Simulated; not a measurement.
# Charge state −1 of V_N-Sb_Al in AlN (F-43m), part 2 of 2

How does the lattice of AlN (F-43m) respond to V_N-Sb_Al at charge −1, and which states lie at the filling edge? The model is a cell of 54 host atoms with 1 site emptied and Sb put on another atom's site.

Plane-wave PAW DFT, r2SCAN; relaxation and single points of a defect supercell at fixed charge in a uniform background.

So far: The starting structure; Geometry, r2SCAN.

### 2. Geometry, r2SCAN (continued)

Level of this step: plane-wave PAW DFT, r2SCAN; relaxation of all atoms of a defect supercell at fixed charge in a uniform background; PAW set soft_1.

Relaxation path:

```
step  energy less that of the first step (eV)  largest force component (eV/Å)
   1                                   0.0000                          6.0560
   2                                  -3.3392                          2.6056
   3                                  -4.4226                          1.2741
   4                                  -4.6845                          0.5300
   5                                  -4.5925                          1.1736
   6                                  -4.7849                          0.2691
   7                                  -4.7419                          0.5362
   8                                  -4.8067                          0.0646
   9                                  -4.8095                          0.0924
  10                                  -4.8112                          0.0533
  11                                  -4.8135                          0.0406
  12                                  -4.8531                          1.3473
  13                                  -4.9592                          1.2868
  14                                  -5.3857                          0.6660
  15                                  -5.3074                          1.7493
  16                                  -5.6148                          0.3128
  17                                  -5.6439                          0.2686
  18                                  -5.6506                          0.1947
  19                                  -5.6601                          0.0226
  20                                  -5.6601                          0.0227
  21                                  -5.6603                          0.0072
```

Relaxation steps 5, 7, 15 were tried and not accepted.

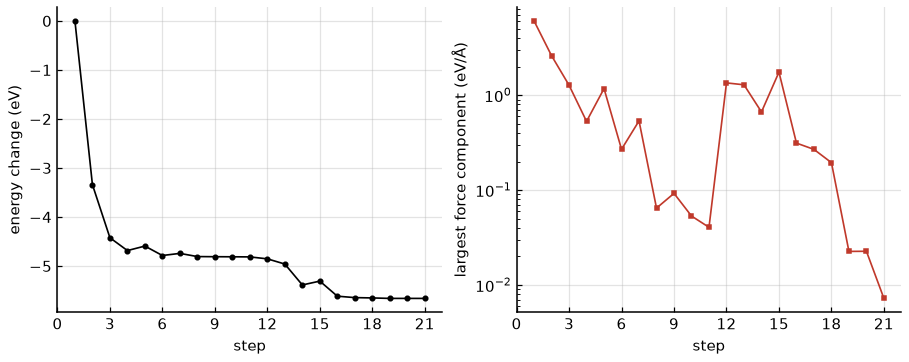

Energy and largest force along the relaxation.

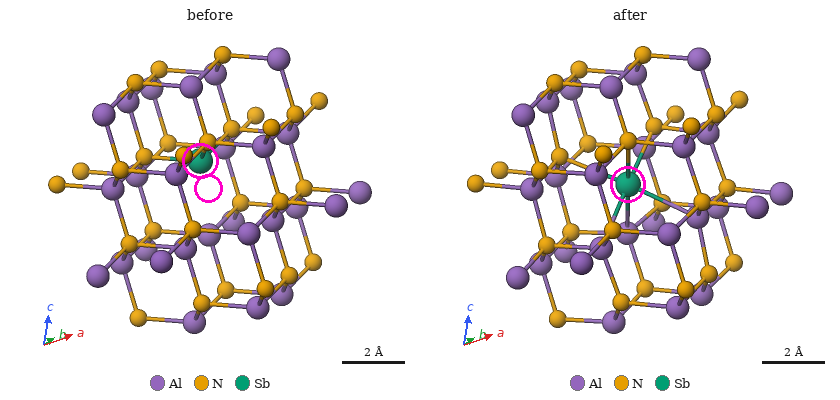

Before and after: the atoms that start within 5 Å of the centre. Sb28, which moves most, is ringed if it is among them. A ring with no atom in it marks the empty centre.

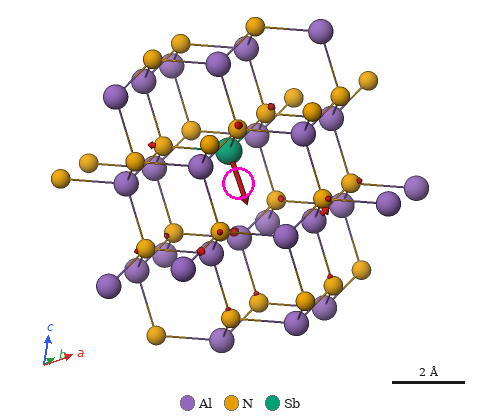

Displacements in the relaxation from the typed sites near the centre, exaggerated, the mean shift taken out; the longest in the cell stands for 0.80 Å. A ring marks the centre wherever it is empty.

The atoms that moved most (Å, from the sites as typed, ahead of the random displacement, the mean shift of all atoms taken out):

```
atom      dx      dy      dz  length
Sb28  -0.442  -0.442   0.493   0.796
Al32   0.196  -0.023   0.027   0.200
Al44  -0.023   0.196   0.027   0.199
Al27  -0.024  -0.025  -0.170   0.173
 N29   0.087   0.087   0.077   0.145
 N24  -0.081   0.078  -0.090   0.144
 N12   0.077  -0.080  -0.089   0.142
 N33   0.057   0.015   0.079   0.098
```

The largest force component ends at 0.0072 eV/Å, within the tolerance of 0.02 eV/Å. The energy fell by 5.66 eV, counted from the randomly displaced start.

The atoms nearest to the centre after the run:

```
atom  distance (Å)
Sb28         0.158
Al27         2.456
Al44         2.466
Al32         2.470
 N24         2.512
 N12         2.514
 N29         2.521
Al46         3.233
Al40         3.233
Al34         3.236
Al17         3.239
Al23         3.242
Al11         3.245
```

### 3. Single point

Defect states can disperse in a cell of this size, so the energy is taken again at a 2×2×2 shifted mesh, on the relaxed structure. This run also reports how far each state near the gap is spread.

The sampling is now a 2×2×2 shifted mesh.

File qm1.point/input.yaml:

```yaml
crystal:
  checkpoint: "../qm1.relax.run"
  host: checkpoint
total_charge: -1
basis:
  ecutwfc: 500
  xc_grid: 2
hamiltonian:
  xc: r2scan
  pseudopotentials: { kind: paw, paw: { folder: soft_1 } }
kpoints:
  mp_grid: { grid: [2, 2, 2], shift: [0.5, 0.5, 0.5] }
scf:
  occupations: { method: fermi_dirac, width: 0.01 }
  max_iter: 60
output:
  forces: true
  eigenvalues: true
  charged_corrections:
    epsilon: 4.64
    static_epsilon: 8.51
    defect_position: [0.375, 0.375, 0.541667]
  eigenstates: { localisation: true }
  populations: true
  band_densities: [{ bands: [v1, v1] }, { bands: [c1, c1] }]
  write_density: true
  write_potential: true
  volumetric_format: npy
checkpoint:
  read: "../qm1.relax.run"
  write: "../qm1.point.run"
  compress: false
  write_wavefunctions: false
  write_every: 100000
```

Launch:

```
> dft run input.yaml --threads 4 --pin off --max-ram 7536MiB --backend cpu --events-out ev --progress --plain --runs-dir out
```

Numbers of over 12 decimals in the logs are rounded to 6 here.

What it wrote:

```text
[...]
crystal.checkpoint: the structure is that of <dir>, a `relax` run, at its step 21: its result, under r2scan at a charge of -1 e; 53 atoms read, 0 with a starting moment; crystal.structure_sha256 for this input is
[...]
Crystal: 53 atoms, lattice volume = 563.102 Å³
Basis set: ecut = 500 eV, 14331 PW (Γ), exchange–correlation on 144×144×144 points (8 copies of the dense FFT grid, shifted against one another)
Bands: 165, of which v1, the nominal top of the filled ones, is band 112 counted from 1 (111 counted from 0)
Symmetry: 1 space group operations
[...]
k-points: 4 of 8 (time reversal used)
[...]
SCF iter   8: F=-30621.322795 eV  HF=-30621.322795 eV  |F-HF|=3.39e-9  |Δ(HF+E_count)|=   2.12e-8  Δρ=1.42e-6  dr2=9.63e-9  dr2_τ=5.64e-10  ethr=4.46e-11  ⟨swp⟩=18.8  Hψ=5817  notcnv=0
SCF 1 converged in 8 iterations: F = -30621.322795 eV  dr2 = 9.63e-9
[...]
SCF converged after 8 iterations
Free energy (F): -30621.322795 eV
[...]
Internal energy: -30621.322795 eV  (E = F + TS)
E sigma→0 (E₀):  -30621.322795 eV
Fermi energy:    9.926888 eV
[...]
--- Forces (eV/Å), atoms counted from 1 ---
  atom   1  Al     0.05198599     0.05078115     0.05073200
  atom   2  N     -0.01517288    -0.01400204    -0.03040359
  [... 9 atoms left out ...]
  atom  12  N     -0.02192117     0.03557052     0.16521123
  [... 11 atoms left out ...]
  atom  24  N      0.04104780    -0.02486298     0.16743305
  [... 2 atoms left out ...]
  atom  27  Al     0.13955909     0.13839686    -0.02835036
  atom  28  Sb    -0.17425723    -0.17499430    -0.42827470
  atom  29  N     -0.13904513    -0.13934440    -0.02327223
  [... 2 atoms left out ...]
  atom  32  Al    -0.08627931    -0.06369502     0.16331212
  [... 1 atom left out ...]
  atom  34  Al     0.11322129     0.00334998     0.13737789
  [... 5 atoms left out ...]
  atom  40  Al     0.00899487     0.00668471     0.00225930
  [... 3 atoms left out ...]
  atom  44  Al    -0.06022922    -0.08458674     0.16232284
  [... 1 atom left out ...]
  atom  46  Al     0.00236395     0.11344447     0.13833841
  [... 7 atoms left out ...]
  max |Σ_I F_I| component: 3.17e-3 eV/Å
--- Charged-cell corrections in eV (Makov–Payne, q = -1.000 e, ε = 4.640 of the electrons, 8.510 with the ions) ---
[...]
E_corr1          = +0.542727  (monopole, q²α_M/2εL)
  F Makov-Payne    = n/a  (the rows are of the electrons' constant alone; dft place-levels tells what screens the charge)
[...]
--- Band table (eV) ---
[...]
[... further k-points left out ...]
--- Löwdin populations: 53 sites ---
  site symbol       q [e]
     0     Al      1.8947
     1      N      6.0601
  [... 9 atoms left out ...]
    11      N      6.0420
  [... 11 atoms left out ...]
    23      N      6.0425
  [... 2 atoms left out ...]
    26     Al      2.1916
    27     Sb     14.3961
    28      N      6.0457
  [... 2 atoms left out ...]
    31     Al      2.1849
  [... 1 atom left out ...]
    33     Al      1.9111
  [... 5 atoms left out ...]
    39     Al      1.9125
  [... 3 atoms left out ...]
    43     Al      2.1846
  [... 1 atom left out ...]
    45     Al      1.9111
  [... 7 atoms left out ...]
  spilling = 0.008103 (of n_electrons = 224.000000)
--- Band densities, each state counted as filled ---
  window                                       electrons  max residual (eV)  cut levels
  bands: [v1, v1]                               2.000000             3.3e-9           0
  bands: [c1, c1]                               2.000000             2.1e-4           0
```

Elapsed: 34 s, on 4 threads of Intel Xeon Platinum 8223CL at 3.00GHz (Skylake/Cascade Lake), shared host; peak memory 2.6 GiB; 2.1 min of CPU time.

The column dr2 measures how far the density is from self-consistency, as an energy; F and HF (Harris–Foulkes) agree once it is small.

Under r2SCAN at a 2×2×2 shifted mesh the largest force component on this structure is 0.43 eV/Å, so it isn't at rest in these settings.

States next to the filling edge at the first k-point, on the run's own zero (eigenstates.tsv). The participation number counts the atoms that a state is spread over, of 53; bands count from 0.

```
spin  band  energy (eV)  occupation  participation  largest share on  share
both   106        6.722        2.00           30.0               N29   0.06
both   107        6.723        2.00           27.6               N51   0.06
both   108        6.817        2.00           12.1               N29   0.23
both   109        7.113        2.00            7.6               N24   0.22
both   110        9.457        2.00            8.5              Sb28   0.26
both   111        9.623        2.00            8.6              Sb28   0.26
both   112       10.864        0.00            9.5              Sb28   0.23
both   113       11.941        0.00           44.1              Al44   0.04
both   114       12.028        0.00           46.3              Al32   0.04
both   115       12.142        0.00           48.1              Al27   0.04
both   116       12.528        0.00           49.7              Al50   0.03
```

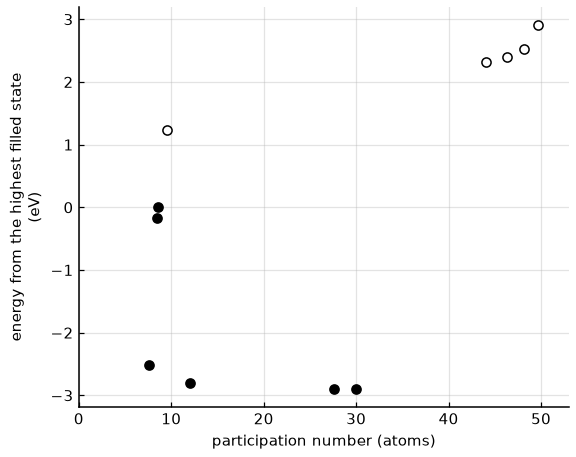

States next to the filling edge at the first k-point: energy against spread. Filled marks are occupied, open marks empty.

Under r2SCAN at the first k-point of a 2×2×2 shifted mesh, the highest filled state is spread over 9 of 53 atoms, and the lowest empty one, 1.24 eV above it, is spread over 10 of 53 atoms.

Valence electrons by atom (Löwdin), nearest atoms first, with the excess over far atoms of the same element, which can also hold differences between inequivalent host sites (the log counts sites from 0):

```
atom  distance from the centre (Å)  electrons  excess
Sb28                          0.16     14.396       -
Al27                          2.46      2.192   0.293
Al44                          2.47      2.185   0.286
Al32                          2.47      2.185   0.286
 N24                          2.51      6.043  -0.014
 N12                          2.51      6.042  -0.015
 N29                          2.52      6.046  -0.011
Al46                          3.23      1.911   0.013
```

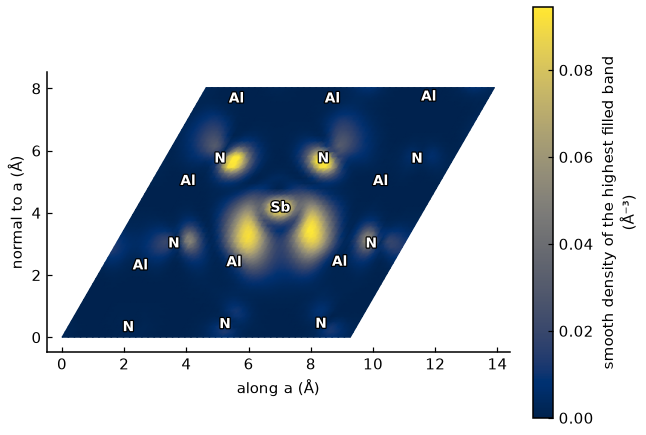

Smooth density of the highest filled band in the ac plane at fractional y = 0.375, through the centre, with atoms of Al and N and Sb within 0.45 Å of it.

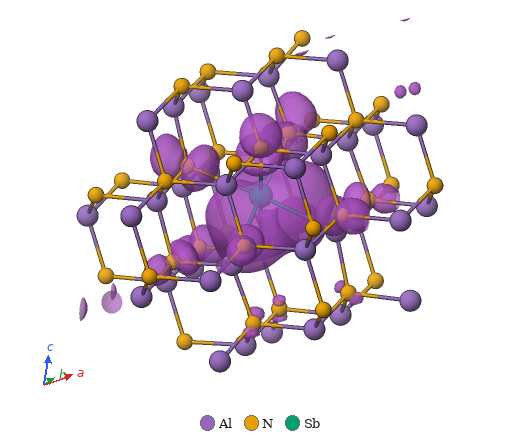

Surface of smooth density of the highest filled band = 0.014 Å⁻³, which holds about 70 % of the integral of its size. Atoms within 5.5 Å of the centre are drawn.

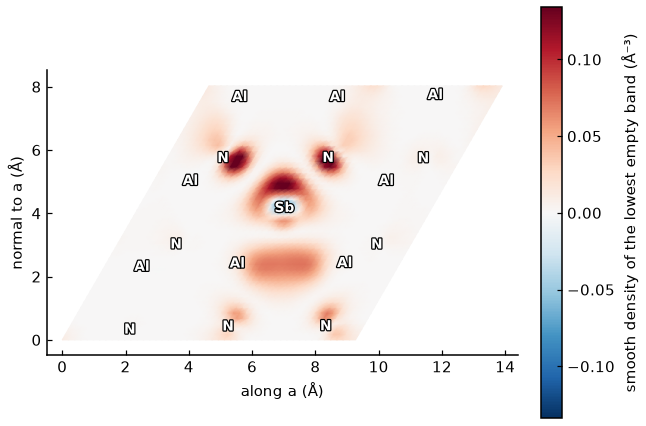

Smooth density of the lowest empty band in the ac plane at fractional y = 0.375, through the centre, with atoms of Al and N and Sb within 0.45 Å of it.

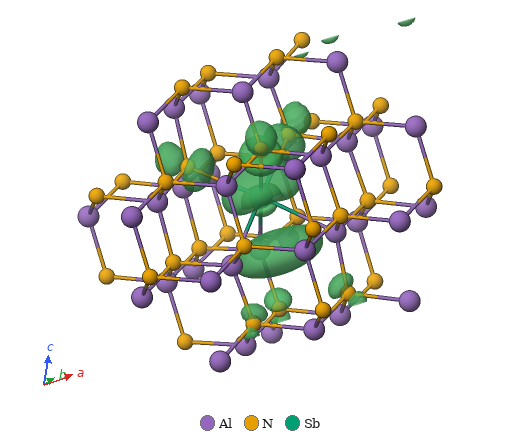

Surfaces of smooth density of the lowest empty band = ±0.034 Å⁻³, which hold about 50 % of the integral of its size. The two colours are the two signs. Atoms within 5.5 Å of the centre are drawn.

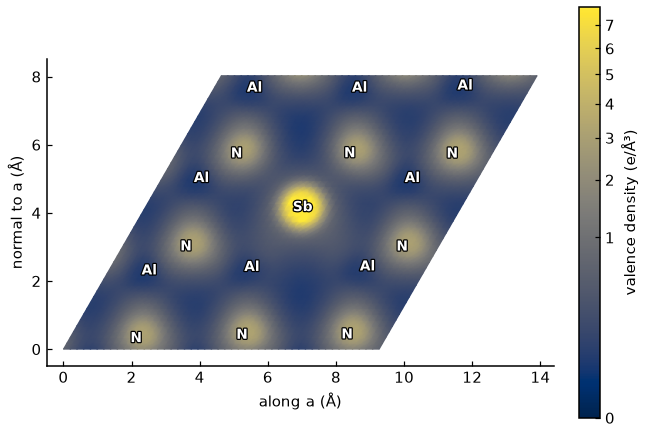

Valence density in the ac plane at fractional y = 0.375, through the centre, with atoms of Al and N and Sb within 0.45 Å of it. It is the smooth field of the valence electrons, not physical close to the nuclei. The colour scale is stretched toward low values.

From the caveats of place-levels on the r2SCAN run of this state at a 2×2×2 shifted mesh, each cut to its opening words:

- charge −1: its alignment with the host at atomic sites is doubtful: the mean over the far sites moves by +0.0597 eV from their farther parts to their nearer, more than [...]
- charge −1: its sublattices stand up to 0.0112 Å off the host's, which by the two runs' forces adds about +0.02 eV to its energy against the host's, and moves the band [...]
- charge −1: its displacements don't fall off away from the defect: farther atoms stand 0.031 Å off the host's places

### 4. What came out

- charge: −1
- total moment: none, the run has no spin polarisation
- energy gained in the first finished relaxation of this state as set up: 5.66 eV, from the randomly displaced start
- largest displacement from the ideal sites: 0.80 Å
- atoms nearest to the centre: Sb 0.16, Al 2.46, Al 2.47, Al 2.47, N 2.51, N 2.51, N 2.52 Å
- correction by place-levels, image charge and alignment (r2SCAN): 0.00 eV
- highest filled state at the first k-point: spread over 9 of 53 atoms
- lowest empty state at the first k-point: 1.24 eV above it, spread over 10 of 53 atoms

In words: At charge −1 the cell relaxes by 5.66 eV from its start (a figure that depends in part on that start) in its first finished relaxation; after the last one (r2SCAN) atoms stand up to 0.80 Å from the ideal sites; at the first k-point the highest filled state is spread over 9 of 53 atoms and the lowest empty one lies 1.24 eV above it. place-levels (r2SCAN) holds charge −1 at 0 μB (lowest) and 2 μB (0.34 eV over the lowest), and puts (0/−1) at 3.17 eV above the valence top, with a gap of 3.92 eV. The energy fell by 5.660 eV from the randomly displaced start; against the sites as typed, Sb28 ends farthest off, by 0.80 Å, once the mean shift is taken out. Against a neutral run at the same places, place-levels reads the difference in charge as narrow (1.02 Å where it is widest against the cell, wide from 1.31 Å); the carrier so read can be that of either run. Limits: r2SCAN makes the gap too small and tends to spread out bound carriers; spin–orbit coupling, which can matter with heavy atoms, is left out; force components of up to 0.43 eV/Å remain in a run at the final settings.

[Logs are printed without paths, hosts, clocks, repeated set-up lines and the standing remarks that a program may print on its own settings, such as how far it seeks lower states.]

[Hosts, paths, dates, database ids (printed as entryN), source tags and the programs' standing remarks are cut or masked in the printed files.]

[A defect's name tells the site on which it was built; relaxed atoms can leave that site.]

[For some hosts the program warned that the k-mesh of the response run may be too coarse for force constants and the static dielectric constant; such warnings are not shown here.]
